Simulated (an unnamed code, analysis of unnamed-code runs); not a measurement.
# Ca_B (−1) in a 64-atom cell of BP (F-43m), part 2 of 2

Wanted: the geometry of Ca_B at charge −1 in BP (F-43m), and the states that it brings. We take a cell of 64 host atoms with 1 B taken out and 1 Ca put in.

unnamed code; plane-wave PAW DFT, LDA; relaxation and single points of a defect supercell at fixed charge in a uniform background.

So far: The starting structure; Relaxing the atoms, LDA.

## 2. Relaxing the atoms, LDA (continued)

Level of this step: plane-wave PAW DFT, LDA; relaxation of all atoms of a defect supercell at fixed charge in a uniform background (unnamed code).

The steps of the relaxation:

| step | energy less that of the first step (eV) | largest force component (eV/Å) |
| --- | --- | --- |
| 1 | 0.0000 | 7.7593 |
| 2 | -7.8092 | 4.4297 |
| 3 | -11.3325 | 1.6024 |
| 4 | -12.1758 | 0.5111 |
| 5 | -12.2773 | 0.3606 |
| 6 | -12.4475 | 0.4302 |
| 7 | -12.5849 | 0.2842 |
| 8 | -12.6178 | 0.1792 |
| 9 | -12.6424 | 0.1736 |
| 10 | -12.6485 | 0.0657 |
| 11 | -12.6513 | 0.0459 |
| 12 | -12.6518 | 0.0284 |
| 13 | -12.6521 | 0.0028 |
| 14 | -12.6521 | 0.0028 |

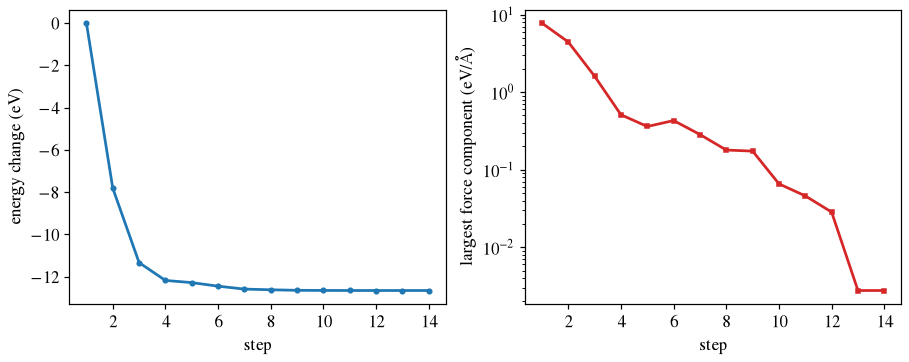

Energy and largest force along the relaxation.

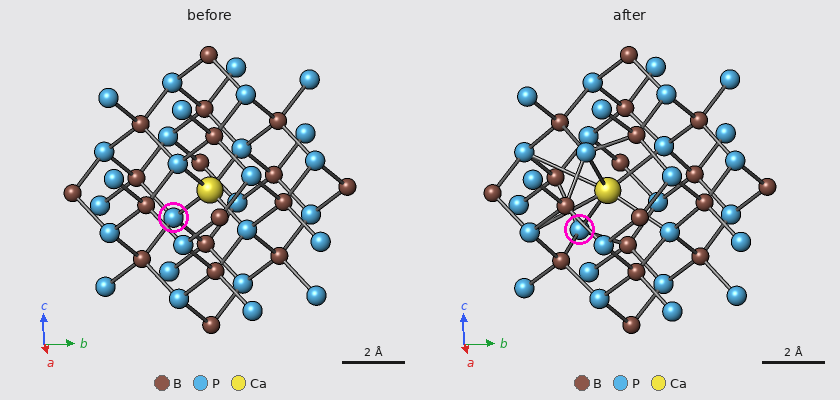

Before and after: the atoms that start within 5 Å of the centre. P8, which moves most, is ringed if it is among them.

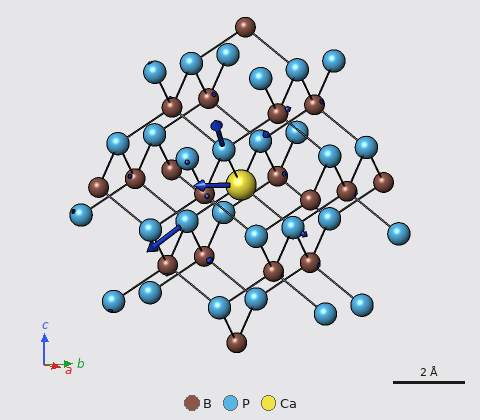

Displacements in the relaxation from the typed sites near the centre, exaggerated, the mean shift taken out; the longest in the cell stands for 0.80 Å.

The atoms that moved most (Å, from the sites as typed, ahead of the random displacement, the mean shift of all atoms taken out):

| atom | dx | dy | dz | length |
| --- | --- | --- | --- | --- |
| P8 | -0.493 | -0.493 | 0.402 | 0.804 |
| P46 | 0.492 | 0.492 | 0.400 | 0.802 |
| Ca57 | -0.002 | 0.000 | 0.709 | 0.709 |
| P31 | -0.067 | 0.067 | -0.103 | 0.140 |
| P53 | 0.066 | -0.067 | -0.102 | 0.138 |
| B59 | 0.050 | 0.050 | -0.088 | 0.113 |
| B19 | -0.050 | -0.050 | -0.088 | 0.113 |
| B34 | 0.010 | -0.055 | 0.008 | 0.056 |

The largest force component ends at 0.0028 eV/Å, within the tolerance of 0.01 eV/Å. The energy fell by 12.65 eV, counted from the randomly displaced start.

Neighbours of Ca57 at the end:

| atom | distance (Å) |
| --- | --- |
| P8 | 2.424 |
| P46 | 2.425 |
| P31 | 2.563 |
| P53 | 2.563 |
| B12 | 2.769 |
| B42 | 2.770 |
| B34 | 2.770 |
| B44 | 2.771 |

## 3. Levels and charges at this geometry

Defect states can disperse in a cell of this size, so the energy is taken again at a 2×2×2 shifted mesh, on the relaxed structure. This run also reports how far each state near the gap is spread, and the spin density at the nuclei.

The sampling is now a 2×2×2 shifted mesh.

Input file qm1_M2.point/input.yaml:

```yaml
crystal:
  checkpoint: "../qm1_M2.relax_smeared.run"
  host: checkpoint
total_charge: -1
basis:
  ecutwfc: 420
  xc_grid: 2
hamiltonian:
  xc: lda
kpoints:
  mp_grid: { grid: [2, 2, 2], shift: [0.5, 0.5, 0.5] }
magnetization:
  spin_polarized: true
  initial_magnetization: 2
  spin_locking: { lock_magnetization: hard }
scf:
  occupations: { method: fermi_dirac, width: 0.01 }
  max_iter: 80
output:
  forces: true
  eigenvalues: true
  charged_corrections:
    epsilon: 9.3
    static_epsilon: 9.45
    defect_position: [0.5, 0.5, 0.5]
  eigenstates: { localisation: true }
  populations: true
  efg: {}
  band_densities: [{ bands: [v1, v1] }, { bands: [c1, c1] }]
  write_density: true
  write_potential: true
  volumetric_format: npy
checkpoint:
  write: "../qm1_M2.point.run"
  compress: false
  write_wavefunctions: false
  write_every: 100000
```

Started as:

```sh
dft run input.yaml --threads 4 --pin off --max-ram 7536MiB --backend cpu --events-out ev --progress --plain --runs-dir out
```

Numbers of over 12 decimals in the logs are rounded to 6 here.

Log:

```text
[...]
crystal.checkpoint: the structure is that of <dir>, a `relax` run, at its step 14: its result, under lda at a charge of -1 e; 64 atoms read, 0 with a starting moment; no density is read with it (checkpoint.read); crystal.structure_sha256 for this input is
[...]
Crystal: 64 atoms, lattice volume = 724.303 Å³
Basis set: ecut = 420 eV, 14147 PW (Γ), exchange–correlation on 128×128×128 points (8 copies of the dense FFT grid, shifted against one another)
Bands: 197, of which v1, the nominal top of the filled ones, is band 132 counted from 1 (131 counted from 0)
Symmetry: 1 space group operations
[...]
k-points: 4 of 8 (time reversal used)
[...]
Starting moments: Σ|m| = 2 μB on 64 of 64 sites
[...]
SCF iter   1: F=—  HF=-29689.503833 eV  |F-HF|=—  |Δ(HF+E_count)|=         —  Δρ=5.06e-2 (↑5.06e-2 ↓4.80e-2)  dr2=1.13e2  dr2_m=2.06e-1  M=2.000 μB ∫|m|=2.000 μB  β_m=0.30  ethr=3.10e-3  ⟨swp⟩=10.5  Hψ=9505  notcnv=0  defer=127
[...]
spin=Collinear: Resta preconditioning applied to the charge; magnetization (m = ρ↑ − ρ↓) channel mixes plain (no charge-response kernel on spin).
SCF iter   2: F=—  HF=-29669.952512 eV  |F-HF|=—  |Δ(HF+E_count)|=    1.96e1  Δρ=3.11e-2 (↑3.10e-2 ↓3.11e-2)  dr2=3.25e1  dr2_m=3.27e-2  M=2.000 μB ∫|m|=2.000 μB  β_m=0.47  ethr=3.10e-3  ⟨swp⟩=3.2  Hψ=2992  notcnv=0  defer=460
[...]
SCF iter  11: F=-29658.423268 eV  HF=-29658.423268 eV  |F-HF|=2.84e-9  |Δ(HF+E_count)|=   9.99e-9  Δρ=3.38e-7 (↑3.06e-7 ↓3.38e-7)  dr2=4.68e-9  dr2_m=3.36e-11  M=2.000 μB ∫|m|=2.001 μB  ethr=3.31e-11  ⟨swp⟩=7.9  Hψ=7186  notcnv=0
SCF 1 converged in 11 iterations: F = -29658.423268 eV  dr2 = 4.68e-9
[...]
SCF converged after 11 iterations
Stability checked in part: among states of this total moment the steps that led to this state did not find it unstable. No probe was made; neither looks for a lower state of another moment (fixed_total_moment; see scf.lower_state_search)
Magnetization: 2.0000 μB (133.0000 up, 131.0000 down)
Absolute magnetization: 2.0015 μB (∫|ρ↑−ρ↓|, with the PAW one-centre terms)
[...]
Per-site moments (μB) at R_I (Å): [(0.00291186, 0.802846), (0.00574321, 0.799197), (0.013062, 0.803477), [... 61 left out ...]
Free energy (F): -29658.423268 eV
[...]
Internal energy: -29658.420551 eV  (E = F + TS)
E sigma→0 (E₀):  -29658.421909 eV
Entropy (-TS):   -0.002717 eV (-0.042 meV/atom)
Fermi energy:    10.608755 (↑ 11.220644, ↓ 9.962264) eV
[...]
--- Forces (eV/Å), atoms counted from 1 ---
  atom   1  B      0.00130557     0.00153395     0.06905859
  atom   2  B     -0.00625152    -0.00728026     0.02185115
  [... 5 atoms left out ...]
  atom   8  P      0.05879466     0.05730852    -0.23287588
  [... 18 atoms left out ...]
  atom  27  B     -0.01302737     0.01234646    -0.01927668
  [... 3 atoms left out ...]
  atom  31  P      0.11275896    -0.11238330     0.02403638
  [... 14 atoms left out ...]
  atom  46  P     -0.05756250    -0.05886846    -0.22868301
  [... 3 atoms left out ...]
  atom  50  B      0.01046758    -0.02875223     0.01386601
  atom  51  B      0.01344726    -0.01379097    -0.01988298
  [... 1 atom left out ...]
  atom  53  P     -0.11272482     0.11299034     0.02439220
  [... 3 atoms left out ...]
  atom  57  Ca     0.00122915     0.00083224     0.16612943
  atom  58  B     -0.00813468     0.02881899     0.01439244
  [... 1 atom left out ...]
  atom  60  B      0.02929620    -0.00830104     0.01429373
  [... 4 atoms left out ...]
  max |Σ_I F_I| component: 2.38e-5 eV/Å
--- PAW observables at the nuclei: V_zz in 10²¹ V/m², potentials from the cell's mean, atoms counted from 1 ---
  [... 14 lines on atoms farther from the defect left out ...]
  atom   8  P  V_zz =    -4.711590   η = 0.4546   by run symmetry: allowed
            electrostatic potential = -1497.151369 V   contact ρ = 15877.429776 e/Å³   contact ρ_s (e/Å³): all electrons +1.093640, valence +1.070996
  [... 36 lines on atoms farther from the defect left out ...]
  atom  27  B  V_zz =    -0.241901   η = 0.7777   by run symmetry: allowed
[...]
atom  31  P  V_zz =    -8.800885   η = 0.0678   by run symmetry: allowed
[...]
atom  46  P  V_zz =    -4.697419   η = 0.4587   by run symmetry: allowed
[...]
atom  50  B  V_zz =    -0.146308   η = 0.7663   by run symmetry: allowed
[...]
atom  51  B  V_zz =    -0.242159   η = 0.7768   by run symmetry: allowed
[...]
atom  53  P  V_zz =    -8.806624   η = 0.0669   by run symmetry: allowed
[...]
atom  57  Ca V_zz =    -1.696560   η = 0.0127   by run symmetry: allowed
[...]
atom  58  B  V_zz =    -0.146327   η = 0.7703   by run symmetry: allowed
[...]
atom  60  B  V_zz =    -0.146853   η = 0.7678   by run symmetry: allowed
[...]
--- Charged-cell corrections in eV (Makov–Payne, q = -1.000 e, ε = 9.300 of the electrons, 9.450 with the ions) ---
[...]
E_corr1          = +0.244589  (monopole, q²α_M/2εL)
  F Makov-Payne    = n/a  (the rows are of the electrons' constant alone; dft place-levels tells what screens the charge)
[...]
--- Band table (eV; the first three rows and the last of 8) ---
[...]
[... further k-points left out ...]
--- Löwdin populations: 64 sites ---
  site symbol       q [e]    m [muB]
     0      B      3.7154     0.0078
     1      B      3.7289     0.0168
  [... 5 atoms left out ...]
     7      P      4.5900     0.2461
  [... 18 atoms left out ...]
    26      B      3.7452     0.0281
  [... 3 atoms left out ...]
    30      P      4.7770     0.0160
  [... 14 atoms left out ...]
    45      P      4.5902     0.2469
  [... 3 atoms left out ...]
    49      B      3.7153     0.0132
    50      B      3.7450     0.0281
  [... 1 atom left out ...]
    52      P      4.7773     0.0155
  [... 3 atoms left out ...]
    56     Ca      8.2713     0.0082
    57      B      3.7153     0.0132
  [... 1 atom left out ...]
    59      B      3.7152     0.0132
  [... 4 atoms left out ...]
  spilling = 0.010364 (of n_electrons = 264.000000)
--- Band densities, each state counted as filled ---
  window                                       electrons  max residual (eV)  cut levels
  bands: [v1, v1]                    1.000000 + 1.000000             4.3e-4           0
  bands: [c1, c1]                    1.000000 + 1.000000             3.5e-4           0
```

The job ended after 1.9 min (4 threads of Arm Neoverse V1, shared host; peak memory 3 GiB).

The column dr2 measures how far the density is from self-consistency, as an energy; F and HF (Harris–Foulkes) agree once it is small.

Under LDA at a 2×2×2 shifted mesh the largest force component on this structure is 0.39 eV/Å, so it isn't at rest in these settings.

From eigenstates.tsv, first k-point; energies on the run's zero. The participation number counts the atoms that a state is spread over, of 64; bands count from 0.

| spin | band | energy (eV) | occupation | participation | largest share on | share |
| --- | --- | --- | --- | --- | --- | --- |
| down | 125 | 8.535 | 1.00 | 54.4 | B9 | 0.03 |
| down | 126 | 8.683 | 1.00 | 24.5 | P53 | 0.12 |
| down | 127 | 8.961 | 1.00 | 52.7 | P31 | 0.03 |
| down | 128 | 9.131 | 1.00 | 55.9 | P46 | 0.05 |
| down | 129 | 9.694 | 1.00 | 10.0 | P8 | 0.28 |
| down | 130 | 9.901 | 1.00 | 12.0 | P53 | 0.18 |
| down | 131 | 10.024 | 0.00 | 12.6 | P46 | 0.25 |
| down | 132 | 11.187 | 0.00 | 55.7 | Ca57 | 0.05 |
| down | 133 | 11.281 | 0.00 | 60.8 | P6 | 0.03 |
| down | 134 | 11.560 | 0.00 | 53.2 | Ca57 | 0.05 |
| down | 135 | 11.747 | 0.00 | 53.4 | Ca57 | 0.05 |
| up | 127 | 8.933 | 1.00 | 52.7 | P31 | 0.03 |
| up | 128 | 9.077 | 1.00 | 52.7 | P46 | 0.06 |
| up | 129 | 9.503 | 1.00 | 9.6 | P8 | 0.29 |
| up | 130 | 9.849 | 1.00 | 13.7 | P46 | 0.23 |
| up | 131 | 9.874 | 1.00 | 12.0 | P31 | 0.18 |
| up | 132 | 11.132 | 1.00 | 54.9 | Ca57 | 0.05 |
| up | 133 | 11.248 | 0.06 | 60.8 | P6 | 0.03 |
| up | 134 | 11.510 | 0.00 | 51.3 | Ca57 | 0.05 |
| up | 135 | 11.698 | 0.00 | 54.6 | Ca57 | 0.05 |
| up | 136 | 11.844 | 0.00 | 60.5 | Ca57 | 0.03 |
| up | 137 | 11.889 | 0.00 | 60.5 | P16 | 0.02 |

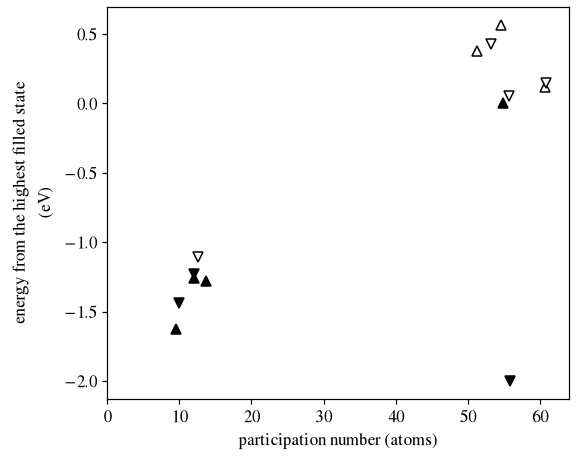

States next to the filling edge at the first k-point: energy against spread. Filled marks are occupied, open marks empty; triangles up and down are the spins.

Under LDA at the first k-point of a 2×2×2 shifted mesh, the highest filled state is spin up, spread over 55 of 64 atoms, and the lowest empty one, 1.11 eV below it, is spin down, spread over 13 of 64 atoms.

Valence electrons by atom (Löwdin), nearest atoms first, with the excess over far atoms of the same element, which can also hold differences between inequivalent host sites (the log counts sites from 0):

| atom | distance from the centre (Å) | electrons | excess |
| --- | --- | --- | --- |
| Ca57 | 0.71 | 8.271 | - |
| P53 | 2.08 | 4.777 | 0.561 |
| P31 | 2.08 | 4.777 | 0.561 |
| P46 | 2.75 | 4.590 | 0.374 |
| P8 | 2.75 | 4.590 | 0.374 |
| B51 | 3.20 | 3.745 | 0.008 |
| B27 | 3.21 | 3.745 | 0.008 |
| B60 | 3.21 | 3.715 | -0.022 |

The largest moments in the atoms' spheres: P46 0.08, P8 0.08, Ca57 0.05, B17 0.04, B19 0.02, B59 0.02 μB.

Isotropic hyperfine couplings from the contact spin densities (Fermi contact term with core polarisation, no dipolar part), the largest:

| atom | isotope | distance from the centre (Å) | contact spin density (e/Å³) | A (MHz) |
| --- | --- | --- | --- | --- |
| P8 | 31P | 2.75 | 1.09 | 146.8 |
| P46 | 31P | 2.75 | 1.09 | 146.2 |
| P47 | 31P | 4.94 | 0.448 | 60.2 |
| P45 | 31P | 4.94 | 0.448 | 60.1 |
| P7 | 31P | 4.94 | 0.448 | 60.1 |
| P5 | 31P | 4.94 | 0.447 | 60.0 |
| P6 | 31P | 4.93 | 0.343 | 46.0 |
| P48 | 31P | 4.93 | 0.342 | 46.0 |
| P39 | 31P | 5.82 | 0.285 | 38.3 |
| P13 | 31P | 5.82 | 0.285 | 38.2 |

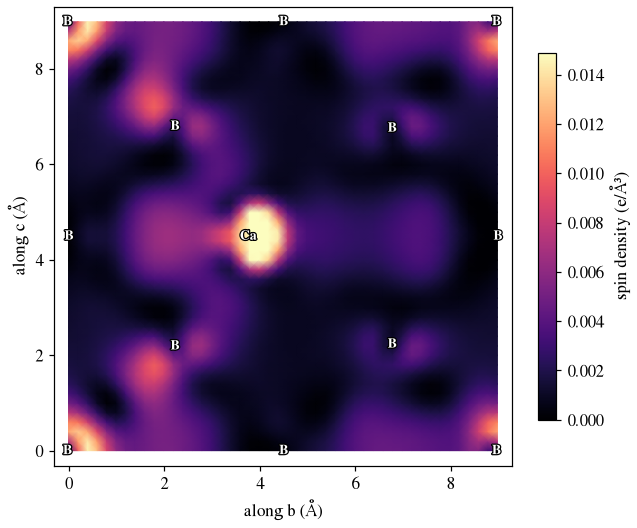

Spin density in the bc plane at fractional x = 0.500, through the centre, with atoms of B and Ca within 0.45 Å of it.

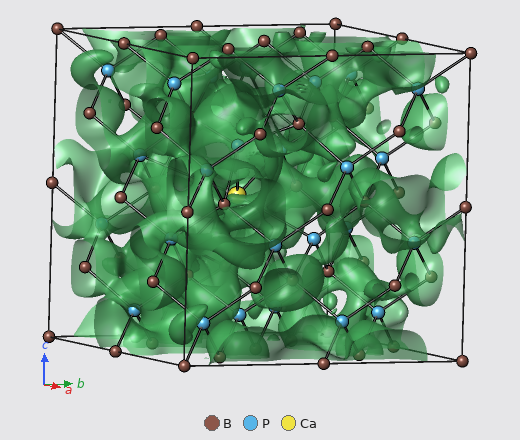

Surface of spin density = 0.0024 e/Å³, which holds about 70 % of the integral of its size. Bonds to atoms that aren't drawn are left out.

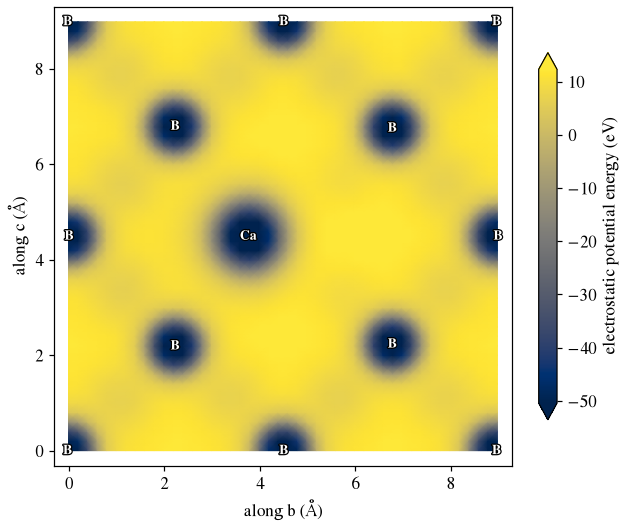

Electrostatic potential energy in the bc plane at fractional x = 0.500, through the centre, with atoms of B and Ca within 0.45 Å of it. With pseudopotentials it is smooth inside the atoms' cores, unlike the true potential.

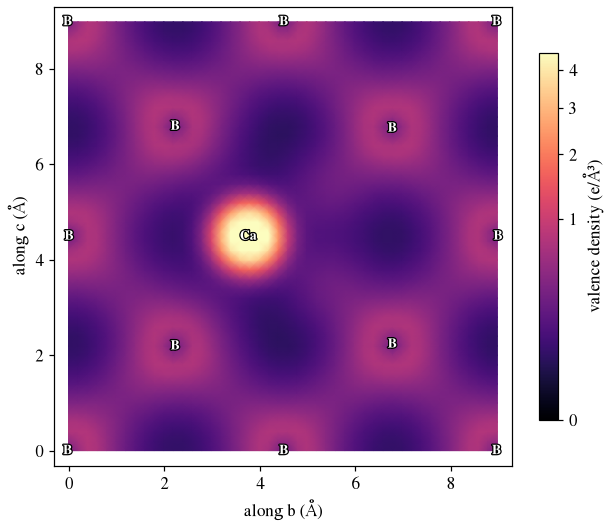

Valence density in the bc plane at fractional x = 0.500, through the centre, with atoms of B and Ca within 0.45 Å of it. It is the smooth field of the valence electrons, not physical close to the nuclei. The colour scale is stretched toward low values.

From the caveats of place-levels on the LDA run of this state at a 2×2×2 shifted mesh, each cut to its opening words:

- charge −1 (2 μB): it parts from the run at its places by a charge that spreads by about 4 Å along one vector (1.6 Å or more is wide), by its potential at epsilon 9.3, taken for [...]
- charge −1 (2 μB): its alignment with the host at atomic sites is doubtful: the mean over the far sites moves by -0.1933 eV from their farther parts to their nearer, more than [...]
- charge −1 (2 μB): the host's ions (past the first shell or, of a walk that freed a part, those that it held) aren't shown at rest: they stand up to 0.101 Å off their sites, [...]
- charge −1 (2 μB): its displacements don't fall off away from the defect: farther atoms stand 0.022 Å off the host's places
- charge −1 (2 μB): its moments are held at its close (magnetization.spin_locking), by a field of 0.599 eV a Bohr magneton, and its energy and levels are of the state that this [...]

## 4. Outcome

```json
{
 "charge": "−1",
 "total moment": "2.00 μB, locked in the input",
 "energy over the lowest state of this charge, uncorrected": "0.96 eV",
 "energy gained in the first finished relaxation of this state as set up": "12.65 eV, from the randomly displaced start",
 "largest displacement from the ideal sites": "0.80 Å",
 "neighbours of Ca57": "P 2.42, P 2.42, P 2.56, P 2.56, B 2.77, B 2.77, B 2.77, B 2.77 Å",
 "move of Ca57 off its site": "0.71 Å",
 "highest filled state at the first k-point": "spin up, spread over 55 of 64 atoms",
 "lowest empty state at the first k-point": "1.11 eV below it, spin down, spread over 13 of 64 atoms"
}
```

**Reading.** At charge −1 the cell relaxes by 12.65 eV from its start (a figure that depends in part on that start) in its first finished relaxation; after the last one (LDA) atoms stand up to 0.80 Å from the ideal sites; at the first k-point the highest filled state is spread over 55 of 64 atoms and the lowest empty one lies 1.11 eV below it. place-levels (LDA) holds charge −1 at 0 μB (lowest) and 2 μB (0.96 eV over the lowest), and puts (0/−1) at 0.64 eV above the valence top, with a gap of 1.14 eV. Another run of this charge, with another spin or start, lies 0.96 eV lower under LDA at a 2×2×2 shifted mesh, so this is not the ground state. The energy fell by 12.652 eV from the randomly displaced start; against the sites as typed, P8 ends farthest off, by 0.80 Å, once the mean shift is taken out. Ca57 ends 0.71 Å from where it was put, so the defect's name tells the start alone. Under LDA the spin or a carrier reads as spread out; as far as it is, those hyperfine couplings shrink as the cell grows and aren't those of a centre alone. What this leaves open: the images are only 9.0 Å apart; LDA makes the gap too small and tends to spread out bound carriers; force components of up to 0.39 eV/Å remain in a run at the final settings.

[Logs are printed without paths, hosts, clocks, repeated set-up lines and the standing remarks that a program may print on its own settings, such as how far it seeks lower states.]

[Hosts, paths, dates, database ids (printed as entryN), source tags and the programs' standing remarks are cut or masked in the printed files.]

[A defect's name tells the site on which it was built; relaxed atoms can leave that site.]

[For some hosts the program warned that the k-mesh of the response run may be too coarse for force constants and the static dielectric constant; such warnings are not shown here.]
